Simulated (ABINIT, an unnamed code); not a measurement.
# Selenium (P3_121, 3 atoms a cell): G0W0 with ABINIT, start to end

Wanted: ground state, empty states, screening and self-energy for Selenium (P3_121, 3 atoms a cell).

Calculated with ABINIT 10.8.3; PBE and many-body steps on it, plane waves.

**Experimental background.**

- Gap 1.68 eV: quasiparticle gap from dI/dV; STS; 78 K; film (ultrathin trigonal Se film on Te film) (“Selenium / Tellurium Two-Dimensional Structures: from Isovalent Se Dopants in Te to Atomically Thin Se Films”, 2023, arxiv:2307.02723).

- Gap 1.95 ± 0.04 eV: optical gap from Tauc plot, consistent with EQE derivative; UV-vis absorption; film (evaporated film annealed at 200 C for 2 min) (“Ultrathin high band gap solar cells with improved efficiencies from the world’s oldest photovoltaic material”, 2017, pmc:5613033).

Most raw output is cut from this account.

## 1. Set-up

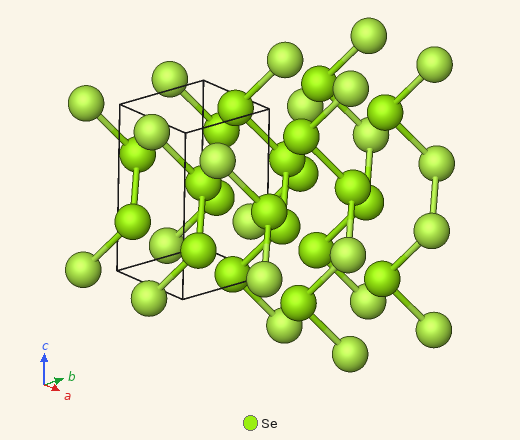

Start, viewed slightly off an axis; selenium green. 2×2×1 cells are drawn. Some periodic images of atoms are drawn too.

The cell and positions come from the Crystallography Open Database and are kept as given unless a step says otherwise.

## 2. Ground state

This step: ABINIT 10.8.3; DFT, PBE, plane waves, norm-conserving pseudopotentials.

The ground-state density comes first.

run.abi reads:

```
acell 3*1.0 Angstrom
rprim 
  4.366199999998 0.000000000000 0.000000000000
  -2.183099999999 3.781240118002 0.000000000000
  0.000000000000 0.000000000000 4.953600000000
ntypat 1
znucl 34
natom 3
typat 1 1 1
xred 
  0.225400000000 -0.000000000000 0.333333333333
  -0.000000000000 0.225400000000 0.666666666667
  0.774600000000 0.774600000000 0.000000000000
pp_dirpath "pseudos"
pseudos "Se.upf"
ecut 48
ngkpt 6 6 4
nshiftk 1
shiftk 0 0 0
kptopt 1
chksymbreak 0
nband 41
occopt 1
tolvrs 1e-10
nstep 60
prtwf 0
optforces 0
optstress 0
indata_prefix "in"
outdata_prefix "out"
tmpdata_prefix "tmp"
```

Command:

```sh
$ OMP_NUM_THREADS=1 mpirun -n 8 abinit run.abi > log
```

Wall time 48 s (8 MPI ranks of Intel Xeon Platinum 8488C (Sapphire Rapids), shared host); peak memory 0.96 GiB.

Numbers from this step:

```
total energy               : -27613.6988 eV
gap                        : 1.036 eV
k of the valence top       : 0.5, 0, 0.5
k of the conduction bottom : 0.3333, 0.3333, 0.5
least direct gap           : 1.265 eV
```

The gap is indirect, with the least direct gap 0.23 eV higher.

## 3. Bands along the symmetry lines

The cheap functional maps the bands first; the places of the edges decide which points the dearer methods must see.

run.abi reads:

```
acell 3*1.0 Angstrom
rprim 
  4.366199999998 0.000000000000 0.000000000000
  -2.183099999999 3.781240118002 0.000000000000
  0.000000000000 0.000000000000 4.953600000000
ntypat 1
znucl 34
natom 3
typat 1 1 1
xred 
  0.225400000000 -0.000000000000 0.333333333333
  -0.000000000000 0.225400000000 0.666666666667
  0.774600000000 0.774600000000 0.000000000000
pp_dirpath "pseudos"
pseudos "Se.upf"
ecut 48
iscf -2
irdden 1
kptopt 0
nkpt 75
kpt 
  0.00000000 0.00000000 0.00000000
  0.06250000 0.00000000 0.00000000
  0.12500000 0.00000000 0.00000000
  0.18750000 0.00000000 0.00000000
  0.25000000 0.00000000 0.00000000
  0.31250000 0.00000000 0.00000000
  0.37500000 0.00000000 0.00000000
  0.43750000 0.00000000 0.00000000
  0.50000000 0.00000000 0.00000000
  0.47916667 0.04166667 0.00000000
  0.45833333 0.08333333 0.00000000
  0.43750000 0.12500000 0.00000000
  0.41666666 0.16666666 0.00000000
  0.39583333 0.20833333 0.00000000
  0.37500000 0.25000000 0.00000000
  0.35416666 0.29166666 0.00000000
  0.33333333 0.33333333 0.00000000
  0.29166666 0.29166666 0.00000000
  0.25000000 0.25000000 0.00000000
  0.20833333 0.20833333 0.00000000
  0.16666666 0.16666666 0.00000000
  0.12500000 0.12500000 0.00000000
  0.08333333 0.08333333 0.00000000
  0.04166667 0.04166667 0.00000000
  0.00000000 0.00000000 0.00000000
  0.00000000 0.00000000 0.06250000
  0.00000000 0.00000000 0.12500000
  0.00000000 0.00000000 0.18750000
  0.00000000 0.00000000 0.25000000
  0.00000000 0.00000000 0.31250000
  0.00000000 0.00000000 0.37500000
  0.00000000 0.00000000 0.43750000
  0.00000000 0.00000000 0.50000000
  0.06250000 0.00000000 0.50000000
  0.12500000 0.00000000 0.50000000
  0.18750000 0.00000000 0.50000000
  0.25000000 0.00000000 0.50000000
  0.31250000 0.00000000 0.50000000
  0.37500000 0.00000000 0.50000000
  0.43750000 0.00000000 0.50000000
  0.50000000 0.00000000 0.50000000
  0.47916667 0.04166667 0.50000000
  0.45833333 0.08333333 0.50000000
  0.43750000 0.12500000 0.50000000
  0.41666666 0.16666666 0.50000000
  0.39583333 0.20833333 0.50000000
  0.37500000 0.25000000 0.50000000
  0.35416666 0.29166666 0.50000000
  0.33333333 0.33333333 0.50000000
  0.29166666 0.29166666 0.50000000
  0.25000000 0.25000000 0.50000000
  0.20833333 0.20833333 0.50000000
  0.16666666 0.16666666 0.50000000
  0.12500000 0.12500000 0.50000000
  0.08333333 0.08333333 0.50000000
  0.04166667 0.04166667 0.50000000
  0.00000000 0.00000000 0.50000000
  0.50000000 0.00000000 0.50000000
  0.50000000 0.00000000 0.43750000
  0.50000000 0.00000000 0.37500000
  0.50000000 0.00000000 0.31250000
  0.50000000 0.00000000 0.25000000
  0.50000000 0.00000000 0.18750000
  0.50000000 0.00000000 0.12500000
  0.50000000 0.00000000 0.06250000
  0.50000000 -0.00000000 0.00000000
  0.33333333 0.33333333 0.50000000
  0.33333333 0.33333333 0.43750000
  0.33333333 0.33333333 0.37500000
  0.33333333 0.33333333 0.31250000
  0.33333333 0.33333333 0.25000000
  0.33333333 0.33333333 0.18750000
  0.33333333 0.33333333 0.12500000
  0.33333333 0.33333333 0.06250000
  0.33333333 0.33333333 0.00000000
istwfk *1
nband 43
nbdbuf 2
tolwfr 1e-08
nstep 40
prtwf 0
prtvol 0
indata_prefix "in"
outdata_prefix "out"
tmpdata_prefix "tmp"
```

Elapsed: 68 s, on 8 MPI ranks; peak memory 1.1 GiB; 9 min of CPU time.

Numbers from this step:

```yaml
gap: 1.036 eV
k_of_the_valence_top: 0.5, 0, 0.5
k_of_the_conduction_bottom: 0.3333, 0.3333, 0.5
least_direct_gap: 1.225 eV
```

The gap is 1.036 eV, as in the run before at this level.

The electronic bands at the labelled points (eV, zero at the top of the highest filled band):

```
    point  band 33  band 34  band 35  band 36  band 37  band 38  band 39  band 40
        Γ    -3.77    -2.05    -2.05    -0.42     1.88     1.88     2.16     6.16
        M    -3.46    -2.91    -1.79    -1.01     1.93     2.32     4.10     5.28
        K    -2.83    -2.83    -2.71    -1.64     3.06     3.06     3.72     5.89
        Γ    -3.77    -2.05    -2.05    -0.42     1.88     1.88     2.16     6.16
        A    -3.40    -1.56    -1.56    -1.13     1.21     1.21     1.28     6.28
        L    -4.25    -1.93    -1.39     0.00     1.66     2.71     2.95     6.27
        H    -4.96    -0.99    -0.23    -0.23     1.04     2.71     2.71     6.66
        A    -3.40    -1.56    -1.56    -1.13     1.21     1.21     1.28     6.28
jump to L    -4.25    -1.93    -1.39     0.00     1.66     2.71     2.95     6.27
        M    -3.46    -2.91    -1.79    -1.01     1.93     2.32     4.10     5.28
jump to H    -4.96    -0.99    -0.23    -0.23     1.04     2.71     2.71     6.66
        K    -2.83    -2.83    -2.71    -1.64     3.06     3.06     3.72     5.89
```

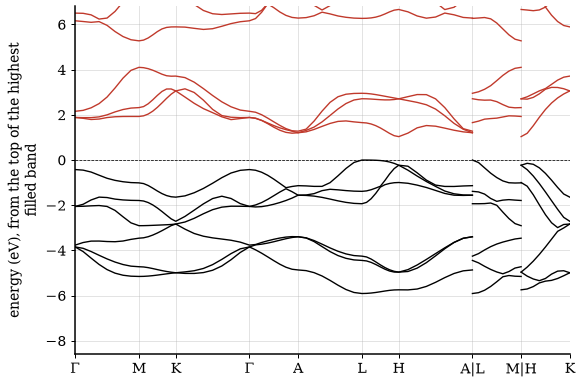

Electronic bands along the path; lines of filled and empty bands in two colours.

## 4. Empty states on the mesh, 3×3×2 mesh, 119 bands

The sums over transitions need many empty states on a uniform mesh; this step solves for them.

run.abi reads:

```
acell 3*1.0 Angstrom
rprim 
  4.366199999998 0.000000000000 0.000000000000
  -2.183099999999 3.781240118002 0.000000000000
  0.000000000000 0.000000000000 4.953600000000
ntypat 1
znucl 34
natom 3
typat 1 1 1
xred 
  0.225400000000 -0.000000000000 0.333333333333
  -0.000000000000 0.225400000000 0.666666666667
  0.774600000000 0.774600000000 0.000000000000
pp_dirpath "pseudos"
pseudos "Se.upf"
ecut 48
ngkpt 3 3 2
nshiftk 1
shiftk 0 0 0
kptopt 1
chksymbreak 0
iscf -2
irdden 1
istwfk *1
nband 119
nbdbuf 10
tolwfr 1e-09
nstep 60
prtvol 0
indata_prefix "in"
outdata_prefix "out"
tmpdata_prefix "tmp"
```

Wall time 35 s (8 MPI ranks); peak memory 0.8 GiB.

Numbers from this step:

```
gap                                                           : 1.265 eV
k of the valence top                                          : 0.3333, 0.3333, 0.5
k of the conduction bottom                                    : 0.3333, 0.3333, 0.5
least direct gap                                              : 1.265 eV
k points computed                                             : 6
lowest point of the top converged band, above the valence top : 45.70 eV
```

On this mesh the gap is 1.265 eV. The earlier step found 1.036 eV, so this mesh misses an edge.

## 5. Screening, 3×3×2 mesh, 109 bands, screening to 119.7 eV

The RPA dielectric matrix is built and inverted for each q.

This step: RPA screening on PBE, plane waves, norm-conserving pseudopotentials.

Changes to run.abi since step 4:

```diff
@@ -21,10 +21,11 @@
 chksymbreak 0
-iscf -2
-irdden 1
 istwfk *1
-nband 119
-nbdbuf 10
-tolwfr 1e-09
-nstep 60
-prtvol 0
+occopt 1
+irdwfk 1
+optdriver 3
+nband 109
+ecuteps 4.4
+inclvkb 2
+awtr 1
+symchi 1
 indata_prefix "in"
```

Run time: 32 s. Hardware: 8 MPI ranks; peak memory 3.1 GiB; 4.2 min of CPU time.

This step gave:

- ε∞ with local fields, on this mesh, along the program's q direction: 15.66
- the same without local fields: 17.82
- plasma frequency: 34.84 eV
- plane waves in the screening matrix: 237

Local fields lower ε∞ by 12 %. On a Γ-centred mesh this coarse the value itself is usually too large, while a short band sum pulls it down.

## 6. Self-energy, 3×3×2 mesh, 109 bands, screening to 119.7 eV

The self-energy is evaluated for the states that the input lists, and the levels follow from it, in one-shot runs by the linearised quasiparticle equation.

This step: G0W0 on PBE, plane waves, norm-conserving pseudopotentials.

Changes to run.abi since step 5:

```diff
@@ -24,8 +24,17 @@
 irdwfk 1
-optdriver 3
+optdriver 4
 nband 109
+gwcalctyp 0
+ecutsigx 48
+symsigma 1
+nkptgw 2
+kptgw 
+  0.3333333333 0.3333333333 0.5000000000
+  0.0000000000 0.0000000000 0.0000000000
+bdgw 
+  35 39
+  34 38
 ecuteps 4.4
-inclvkb 2
-awtr 1
-symchi 1
+irdscr 1
+ppmodel 1
 indata_prefix "in"
```

The job ended after 5.7 s (8 MPI ranks; peak memory 1.7 GiB).

Numbers from this step:

| Property | Result |
| --- | --- |
| G0W0 gap on the points computed | 1.915 eV |
| starting gap on the mesh | 1.265 eV |
| k of the valence top | 0.3333, 0.3333, 0.5 |
| k of the conduction bottom | 0.3333, 0.3333, 0.5 |
| Z at the valence top | 0.782 |
| Z at the conduction bottom | 0.787 |
| least direct G0W0 gap on the computed points | 1.915 eV |

The gap on the mesh goes from 1.27 eV to 1.92 eV, a correction of +0.65 eV. The start differs from the 1.04 eV found before because the two sample other k points.

Limits: finite bands, cutoff and mesh; no spin-orbit coupling; coarse k mesh. v1 is the top filled band, c1 the lowest empty one. The levels before and after the correction (eV, zero at the valence-band top of each column):

```
           conduction bottom  valence top
Kohn-Sham               1.27         0.00
     G0W0               1.92         0.00
```

```
                             level  energy (eV)
Kohn-Sham  (0.333 0.333 0.5) v2-v1        0.000
Kohn-Sham     (0.333 0.333 0.5) c1        1.265
Kohn-Sham  (0.333 0.333 0.5) c2-c3        2.938
     G0W0  (0.333 0.333 0.5) v2-v1        0.000
     G0W0     (0.333 0.333 0.5) c1        1.915
     G0W0  (0.333 0.333 0.5) c2-c3        3.714
```

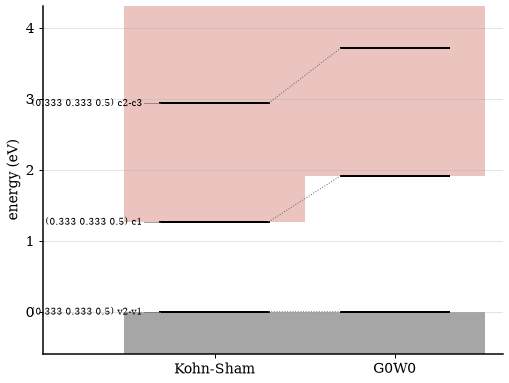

Levels before and after the correction. Shaded: valence and conduction bands.

## 7. Where the time went

Times are wall times on 8 MPI ranks of Intel Xeon Platinum 8488C (Sapphire Rapids), shared host, good to a factor of about two.

```
                          step   time  share  memory (GiB)
                  ground state   48 s   25 %          0.96
bands along the symmetry lines   68 s   36 %           1.1
      empty states on the mesh   35 s   18 %           0.8
                     screening   32 s   17 %           3.1
                   self-energy  5.7 s    3 %           1.7
```

## 8. Summary of results

```
PBE gap                              : 1.04 eV, indirect
G0W0 gap on the mesh                 : 1.92 eV
G0W0 gap over the zone (rigid shift) : 1.69 eV
GW settings                          : 3×3×2 mesh, 109 bands, screening to 119.7 eV, Godby-Needs plasmon pole
known limits                         : not at the basis limit; no spin-orbit coupling; coarse k mesh
```

In words: G0W0 moves the gap on the mesh from 1.27 eV to 1.92 eV (+0.65 eV), with Z of 0.78 and 0.79 at the edges. The mesh misses the band edges by 0.23 eV in all; a rigid shift gives 1.69 eV for the zone. Local fields lower the RPA ε∞ on this mesh from 17.82 to 15.66; a Γ-centred mesh this coarse tends to raise both, most where the direct gap is narrow, while a short band sum lowers them. Only 2 of the mesh's irreducible points were corrected, so a valley elsewhere could overtake. Against experiment, by G0W0@PBE: the gap of 1.69 eV lies +0.01 eV from the measured 1.68 eV (electronic, 78 K, 2023); the gap of 1.69 eV lies −0.26 eV from the measured 1.95 ± 0.04 eV (optical, 2017). An exciton line or allowed optical edge lies below the quasiparticle gap by the binding energy; a forbidden edge can push the onset above it. The calculation has static nuclei and no excitons; a measured gap holds zero-point and thermal motion, which mostly lowers it. Bands and cutoff are finite, so the gap is not at the basis limit. The miss can reach some tenths of an eV and take either sign; the mesh is an error of its own. In the G0W0 run levels were corrected at 2 k points alone, so a gap called «on the mesh» is the least over those, and an edge elsewhere would be missed. A denser mesh or path gives a starting gap of 1.04 eV: the GW mesh misses a band edge, so its gaps are not the fundamental one. The 3×3×2 mesh is coarse for this cell, which bears on the long-range parts of exchange and screening. The many-body steps are scalar-relativistic: spin-orbit coupling is not in them.

[Paths, hosts, dates, memory and timing lines, banners, echoed tables and standing remarks are left out of the program output.]

[Logs are printed without paths, hosts, clocks, repeated set-up lines and the standing remarks that a program may print on its own settings, such as how far it seeks lower states.]

[Runs of the session that timed out or met a known fault of the program may be left out.]

[Hosts, paths, dates, database ids (printed as entryN), source tags and the programs' standing remarks are cut or masked in the printed files.]

[G0W0 gaps are taken among the corrected bands and points alone; a level outside them can change the order at an edge.]

[Where the unnamed code stands beside ABINIT at settings called matched, ABINIT's density can come from a denser mesh and the files from another edition; pairs whose starting gaps differed by over 0.03 eV were left out, so agreement reads better than it is.]
